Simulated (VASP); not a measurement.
# InAs: density of states

InAs (space group F4̄3m, No. 216), a = 6.150 Å. A rev-vdW-DF2 calculation by VASP (11 × 11 × 11 k-points). The cell was relaxed with rev-vdW-DF2. Zero is the Fermi level.

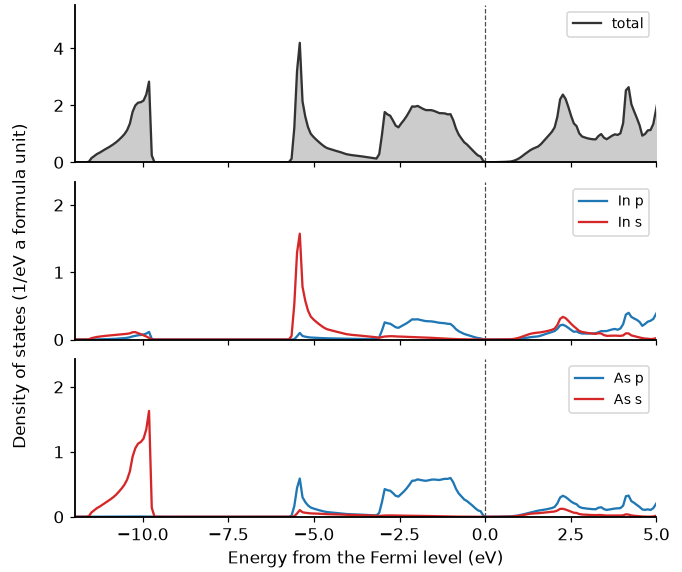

At the Fermi level there are 0.00067 states per eV and formula unit. That is little: over the 2 eV below, the mean is 1.2, so the Fermi level sits in a dip. From about −5.7 eV up to zero the filled states follow one another without a break and hold 6 electrons a formula unit. The next group, from −11.6 to −9.7 eV, holds 2 electrons: mostly As s (about 55 %). The run's other 10 electrons a formula unit lie deeper. Shares are parts of the total, and like the curves by orbital they count only what lies inside spheres round the atoms. The run leaves out spin–orbit coupling, which for In splits and shifts bands noticeably.

Measured cost: 32 s on 2 MPI ranks of Intel Xeon 6975P-C (Granite Rapids), shared host (VASP, SCF and DOS, rev-vdW-DF2, InAs, 2 atoms, k-mesh 11×11×11, cutoff 400 eV).
